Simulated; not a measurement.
# GeN₃H₇: single points with varied inputs, part 2 of 2

Gaussian basis; the settings change from run to run. The steps go on from the part before.

## Step 6: B3LYP/def2-SVPD

The input, in.yaml:

```yaml
crystal:
  periodic: [false, false, false]
  atoms:
    - {symbol: N, position_ang: [-1.236700, 1.127024, -0.443468]}
    - {symbol: Ge, position_ang: [0.335069, 0.288417, -0.006942]}
    - {symbol: N, position_ang: [0.027823, -0.774183, 1.455785]}
    - {symbol: N, position_ang: [0.949407, -0.929395, -1.226098]}
    - {symbol: H, position_ang: [-1.311019, 2.093820, -0.164837]}
    - {symbol: H, position_ang: [-2.081600, 0.632479, -0.195917]}
    - {symbol: H, position_ang: [1.391307, 1.409513, 0.099408]}
    - {symbol: H, position_ang: [0.809482, -1.358179, 1.718987]}
    - {symbol: H, position_ang: [-0.320229, -0.294290, 2.273154]}
    - {symbol: H, position_ang: [1.178270, -0.539743, -2.129798]}
    - {symbol: H, position_ang: [0.323693, -1.712462, -1.359873]}
basis:
  gaussian: {orbitals: def2-SVPD}
hamiltonian: {xc: {name: B3LYP}}
output: {forces: true}
```

The run is started by

```console
$ dft run in.yaml --threads 4 --pin off --events-out ev --progress --plain --max-ram 10444MiB
```

What it wrote, shortened:

```text
Functional definition: B3LYP
  name "B3LYP"
  cite "Stephens, Devlin, Chabalowski & Frisch, J. Phys. Chem. 98, 11623 (1994) doi:10.1021/j100096a001"
  cite "Becke, Phys. Rev. A 38, 3098 (1988) doi:10.1103/PhysRevA.38.3098"
  cite "Lee, Yang & Parr, Phys. Rev. B 37, 785 (1988) doi:10.1103/PhysRevB.37.785"
  cite "Vosko, Wilk & Nusair, Can. J. Phys. 58, 1200 (1980) doi:10.1139/p80-159"
[...]
1504 factors; integrals over basis functions are off by at most 1.1e-3 eV
[...]
mean field -61094.89955102 eV, -2245.1961468898 hartree, gradient 6.8e-5 eV, S^2 0.000000; 0 other end points of the search recorded, 0 dependent functions left out
[...]
reference -61094.89981905 eV, -2245.1961567398 hartree; 30, 30 occupied and 124, 124 virtual orbitals, 1504 factors
Total energy: -61094.89981905 eV, -2245.1961567398 hartree
Atom 0 at    -1.236700     1.127024    -0.443468 Å, force    -0.000653     0.010531    -0.053949 eV/Å
Atom 1 at     0.335069     0.288417    -0.006942 Å, force     0.241833     0.214143    -0.022425 eV/Å
Atom 2 at     0.027823    -0.774183     1.455785 Å, force    -0.041650    -0.021944    -0.015469 eV/Å
Atom 3 at     0.949407    -0.929395    -1.226098 Å, force     0.081478    -0.029754     0.021165 eV/Å
Atom 4 at    -1.311019     2.093820    -0.164837 Å, force    -0.064852     0.279848     0.017685 eV/Å
Atom 5 at    -2.081600     0.632479    -0.195917 Å, force    -0.268067    -0.101397     0.005053 eV/Å
Atom 6 at     1.391307     1.409513     0.099408 Å, force     0.014729     0.018408     0.008088 eV/Å
Atom 7 at     0.809482    -1.358179     1.718987 Å, force     0.152936    -0.203961     0.098236 eV/Å
Atom 8 at    -0.320229    -0.294290     2.273154 Å, force    -0.129521     0.047896     0.232354 eV/Å
Atom 9 at     1.178270    -0.539743    -2.129798 Å, force     0.115108     0.038321    -0.238188 eV/Å
Atom 10 at     0.323693    -1.712462    -1.359873 Å, force    -0.101341    -0.252091    -0.052549 eV/Å
Dipole moment:    -0.110948     0.132601     0.179880 e Å
```

Run time: 2.3 s. Hardware: 4 threads of Arm Neoverse V2, shared host; peak memory 0.42 GiB.

Largest force 0.324 eV/Å, dipole 1.20 D.

## Step 7: B97/pcseg-2

This run has unrestricted orbitals.

Edit in.yaml of step 6 so:

```diff
@@ -15,4 +15,4 @@
 basis:
-  gaussian: {orbitals: def2-SVPD}
-hamiltonian: {xc: {name: B3LYP}}
-output: {forces: true}
+  gaussian: {orbitals: pcseg-2}
+magnetization: {spin_polarized: true, initial_magnetization: 0}
+hamiltonian: {xc: {name: B97}}
```

Launched as before.

What it wrote, shortened:

```text
Functional definition: B97
  name "B97"
  cite "Becke, J. Chem. Phys. 107, 8554 (1997) doi:10.1063/1.475007"
[...]
      + integral(e_c_pw_opposite_spin*poly(b97_u_opposite, cos0, cos1, cos2))
1200 factors; their error is unknown
[...]
mean field -61102.59994492 eV, -2245.4791311461 hartree, gradient 7.2e-6 eV, S^2 0.000000; 0 other end points of the search recorded, 0 dependent functions left out
reference -61102.59997704 eV, -2245.4791323266 hartree; 30, 30 occupied and 201, 201 virtual orbitals, 1200 factors
Total energy: -61102.59997704 eV, -2245.4791323266 hartree
```

Run time: 7 s. Hardware: 4 threads of Arm Neoverse V2, shared host; peak memory 0.84 GiB.

⟨S²⟩ 0.000.

## Step 8: LC-wPBE/cc-pVDZ

This run has charge +1, multiplicity 2, restricted open-shell orbitals, atoms shaken by 0.03 Å, the search for lower states set to off.

The input, in.yaml:

```yaml
crystal:
  periodic: [false, false, false]
  atoms:
    - {symbol: N, position_ang: [-1.223529, 1.128573, -0.408267]}
    - {symbol: Ge, position_ang: [0.353999, 0.258015, -0.026262]}
    - {symbol: N, position_ang: [0.112915, -0.785997, 1.499409]}
    - {symbol: N, position_ang: [1.016449, -0.910857, -1.166524]}
    - {symbol: H, position_ang: [-1.295197, 2.106368, -0.171915]}
    - {symbol: H, position_ang: [-2.093332, 0.648234, -0.152887]}
    - {symbol: H, position_ang: [1.369734, 1.351229, 0.090177]}
    - {symbol: H, position_ang: [0.872410, -1.357760, 1.733708]}
    - {symbol: H, position_ang: [-0.325370, -0.265322, 2.274630]}
    - {symbol: H, position_ang: [1.198454, -0.530804, -2.105254]}
    - {symbol: H, position_ang: [0.360381, -1.700971, -1.377416]}
basis:
  gaussian: {orbitals: cc-pVDZ}
total_charge: 1
magnetization: {spin_polarized: false, initial_magnetization: 1}
hamiltonian: {xc: {name: LC-wPBE}}
scf: {lower_state_search: off}
output: {forces: true}
```

The command is unchanged.

What it wrote, shortened:

```text
Functional definition: LC-wPBE
  name "LC-wPBE"
  cite "Vydrov & Scuseria, J. Chem. Phys. 125, 234109 (2006) doi:10.1063/1.2409292"
  cite "Heyd & Scuseria, J. Chem. Phys. 120, 7274 (2004) doi:10.1063/1.1668634"
  cite "Ernzerhof & Perdew, J. Chem. Phys. 109, 3313 (1998) doi:10.1063/1.476928"
  cite "Perdew, Burke & Ernzerhof, Phys. Rev. Lett. 77, 3865 (1996) doi:10.1103/PhysRevLett.77.3865"
  parent pbe
[...]
1375 factors; their error is unknown
403 factors; integrals over basis functions are off by at most 1.4e-5 eV
[...]
mean field -61082.98848660 eV, -2244.7584233459 hartree, gradient 1.9e-6 eV, S^2 0.750000; 0 other end points of the search recorded, 0 dependent functions left out
[...]
reference -61082.98848661 eV, -2244.7584233461 hartree; 30, 29 occupied and 74, 75 virtual orbitals, 1375 factors
Total energy: -61082.98848661 eV, -2244.7584233461 hartree
[...]
Atom 2 at     0.112915    -0.785997     1.499409 Å, force    -0.990311     2.119576     0.713410 eV/Å
Atom 3 at     1.016449    -0.910857    -1.166524 Å, force    -0.862331    -2.105825    -1.311749 eV/Å
Atom 4 at    -1.295197     2.106368    -0.171915 Å, force     0.121216     0.398912     0.148615 eV/Å
Atom 5 at    -2.093332     0.648234    -0.152887 Å, force     0.191696     0.245749    -0.370284 eV/Å
Atom 6 at     1.369734     1.351229     0.090177 Å, force     0.534535     0.245867     0.804544 eV/Å
Atom 7 at     0.872410    -1.357760     1.733708 Å, force     1.570988    -2.084559     1.001055 eV/Å
Atom 8 at    -0.325370    -0.265322     2.274630 Å, force    -0.231065    -0.728597     0.318771 eV/Å
Atom 9 at     1.198454    -0.530804    -2.105254 Å, force     0.274814     0.178128     0.460840 eV/Å
Atom 10 at     0.360381    -1.700971    -1.377416 Å, force     0.753684     0.623268     0.336535 eV/Å
Dipole moment:    -0.197870    -0.354766     0.946247 e Å
Checks for a lower state left out: stability, starts, cluster_reference, orbital_swaps, neighbouring_geometries, increment
```

It took 2 s on 4 threads of Arm Neoverse V2, shared host.

Largest force 4.208 eV/Å.

## Step 9: wB97/def2-mTZVPP

Options: a grid of angular degree 23.

The input, in.yaml:

```yaml
crystal:
  periodic: [false, false, false]
  atoms:
    - {symbol: N, position_ang: [-1.236700, 1.127024, -0.443468]}
    - {symbol: Ge, position_ang: [0.335069, 0.288417, -0.006942]}
    - {symbol: N, position_ang: [0.027823, -0.774183, 1.455785]}
    - {symbol: N, position_ang: [0.949407, -0.929395, -1.226098]}
    - {symbol: H, position_ang: [-1.311019, 2.093820, -0.164837]}
    - {symbol: H, position_ang: [-2.081600, 0.632479, -0.195917]}
    - {symbol: H, position_ang: [1.391307, 1.409513, 0.099408]}
    - {symbol: H, position_ang: [0.809482, -1.358179, 1.718987]}
    - {symbol: H, position_ang: [-0.320229, -0.294290, 2.273154]}
    - {symbol: H, position_ang: [1.178270, -0.539743, -2.129798]}
    - {symbol: H, position_ang: [0.323693, -1.712462, -1.359873]}
basis:
  gaussian: {orbitals: def2-mTZVPP, final_grid: {core_spheres: 8, valence_spheres: 7, degree: 23}}
hamiltonian: {xc: {name: wB97}}
```

The command is unchanged.

What it wrote, shortened:

```text
Functional definition: wB97
  name "wB97"
  cite "Chai & Head-Gordon, J. Chem. Phys. 128, 084106 (2008) doi:10.1063/1.2834918"
  cite "Becke, J. Chem. Phys. 107, 8554 (1997) doi:10.1063/1.475007"
[...]
  # The coefficients of nought are those of the uniform gas.
[...]
      + integral(e_c_pw_opposite_spin*poly(b97_u_opposite, 1, cos1, cos2, cos3, cos4))
1211 factors; their error is unknown
478 factors; integrals over basis functions are off by at most 1.2e-5 eV
[...]
mean field -61108.69922588 eV, -2245.7032755869 hartree, gradient 4.6e-5 eV, S^2 0.000000; 0 other end points of the search recorded, 0 dependent functions left out
reference -61108.69921851 eV, -2245.7032753163 hartree; 30, 30 occupied and 113, 113 virtual orbitals, 1211 factors
Total energy: -61108.69921851 eV, -2245.7032753163 hartree
```

It took 0.9 s on 4 threads of Arm Neoverse V2, shared host.

## Step 10: r2SCAN0/def2-TZVPD

Options: multiplicity 3, D3(BJ) with three-body dispersion.

Edit in.yaml of step 9 so:

```diff
@@ -15,3 +15,4 @@
 basis:
-  gaussian: {orbitals: def2-mTZVPP, final_grid: {core_spheres: 8, valence_spheres: 7, degree: 23}}
-hamiltonian: {xc: {name: wB97}}
+  gaussian: {orbitals: def2-TZVPD}
+magnetization: {spin_polarized: true, initial_magnetization: 2}
+hamiltonian: {xc: {name: r2SCAN0}, dispersion: d3bjatm}
```

Launched as before.

What it wrote, shortened:

```text
Functional definition: r2SCAN0
  name "r2SCAN0"
  cite "Bursch, Neugebauer, Ehlert & Grimme, J. Chem. Phys. 156, 134105 (2022) doi:10.1063/5.0086040"
  cite "Furness, Kaplan, Ning, Perdew & Sun, J. Phys. Chem. Lett. 11, 8208 (2020) doi:10.1021/acs.jpclett.0c02405"
  cite "Furness, Kaplan, Ning, Perdew & Sun, J. Phys. Chem. Lett. 11, 9248 (2020) doi:10.1021/acs.jpclett.0c03077"
  parent r2scan
[...]
1320 factors; their error is unknown
[...]
mean field -61095.99678699 eV, -2245.2364695678 hartree, gradient 1.6e-5 eV, S^2 2.007099; 4 other end points of the search recorded, 0 dependent functions left out
reference -61095.99680630 eV, -2245.2364702777 hartree; 31, 29 occupied and 197, 199 virtual orbitals, 1320 factors
Total energy: -61096.06270392 eV, -2245.2388919705 hartree
```

Wall time 15 s (4 threads of Arm Neoverse V2, shared host); peak memory 0.87 GiB.

⟨S²⟩ 2.007.

## Step 11: All runs side by side

```
             level  charge  multiplicity               geometry  functions  energy (eV)   time
  wB97/aug-cc-pVTZ       0             1                relaxed        358   -61110.133  8.5 s
     MP2/def2-TZVP       0             1  relaxed, point charge        183   -61057.019  1.8 s
    B97/cc-pVTZ-DK       1             2                relaxed        231   -61687.578   22 s
       RPBE/6-31G*       0             1   shaken, point charge         94   -61093.225  0.7 s
   B3LYP/def2-SVPD       0             1                relaxed        154   -61094.900  2.3 s
       B97/pcseg-2       0             1                relaxed        231   -61102.600    7 s
   LC-wPBE/cc-pVDZ       1             2                 shaken        104   -61082.988    2 s
  wB97/def2-mTZVPP       0             1                relaxed        143   -61108.699  0.9 s
r2SCAN0/def2-TZVPD       0             3                relaxed        228   -61096.063   15 s
```

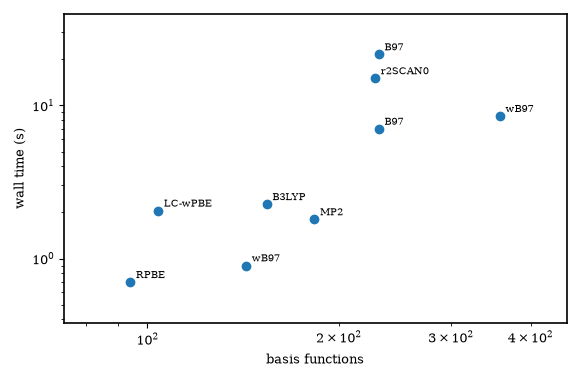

Wall time against the number of basis functions (shared host).

## Step 12: Summary of results

The summary covers parts 1 to 2.

| quantity | value |
| --- | --- |
| runs | 9 |
| quickest | RPBE/6-31G*, 0.7 s |
| slowest | B97/cc-pVTZ-DK, 22 s |
| spread of total energies, same state and geometry | 15.2 eV |
| dipole, same state and geometry | 1.20 to 1.24 D |

In words: B97/cc-pVTZ-DK took 31 times as long as RPBE/6-31G*. The jobs differ in tasks and options as well as level. Total energies at one charge and spin differ by 15 eV between levels, so only differences within one level mean anything. At the PBE0-D4/def2-TZVP geometry and in the same state, runs without warnings or point charges leave forces up to 0.32 eV/Å (B3LYP/def2-SVPD).
